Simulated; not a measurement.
# Neighbours in MoSi₂, shell by shell

MoSi₂ (space group I4/mmm, No. 139); a = 3.196 Å and c = 7.810 Å. This is the relaxed structure, by r²SCAN with rVV10 dispersion.

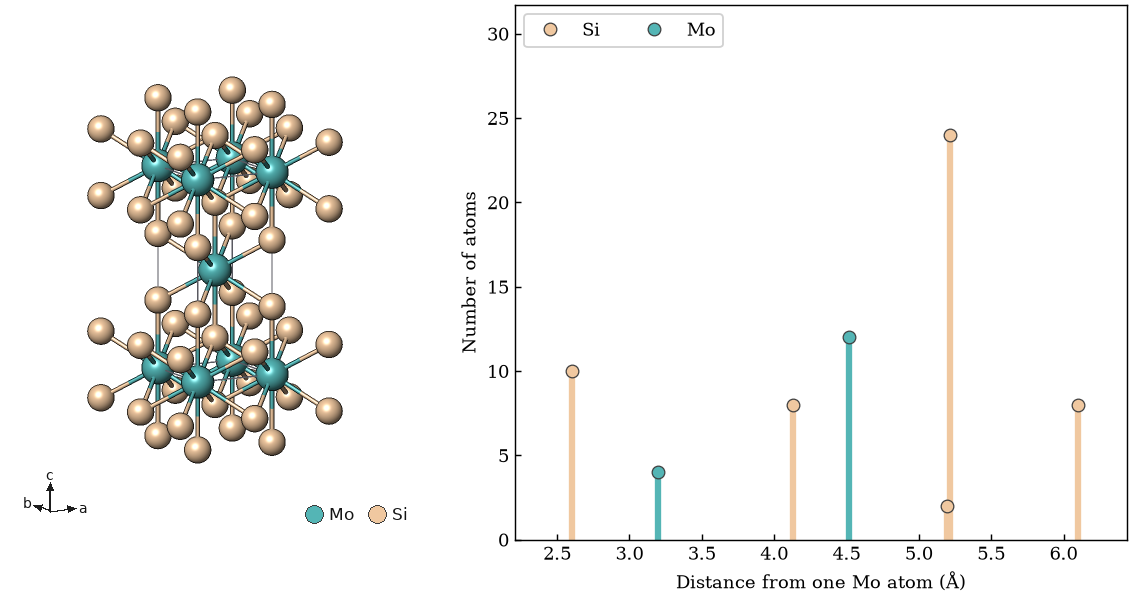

Counting outward from one Mo, the atoms come in shells: 10 Si at 2.60 Å, 4 Mo at 3.20 Å, 8 Si at 4.13 Å and 12 Mo at 4.51 Å. A pair distribution function has its peaks at these distances, each broadened by the atoms' motion. The nearest other Mo atoms lie 3.20 Å away, 1.23 times as far as the first shell.

| distance (Å) | element | atoms |
| --- | --- | --- |
| 2.604 | Si | 10 |
| 3.196 | Mo | 4 |
| 4.132 | Si | 8 |
| 4.515 | Mo | 12 |
| 5.192 | Si | 2 |
| 5.218 | Si | 24 |
| 6.097 | Si | 8 |

Run time: 32 s on 4 threads of Arm Neoverse V2, shared host (cell relaxation, r2SCAN+rVV10, Si2Mo, 3 atoms, k-mesh 16×16×16, cutoff 500 eV).
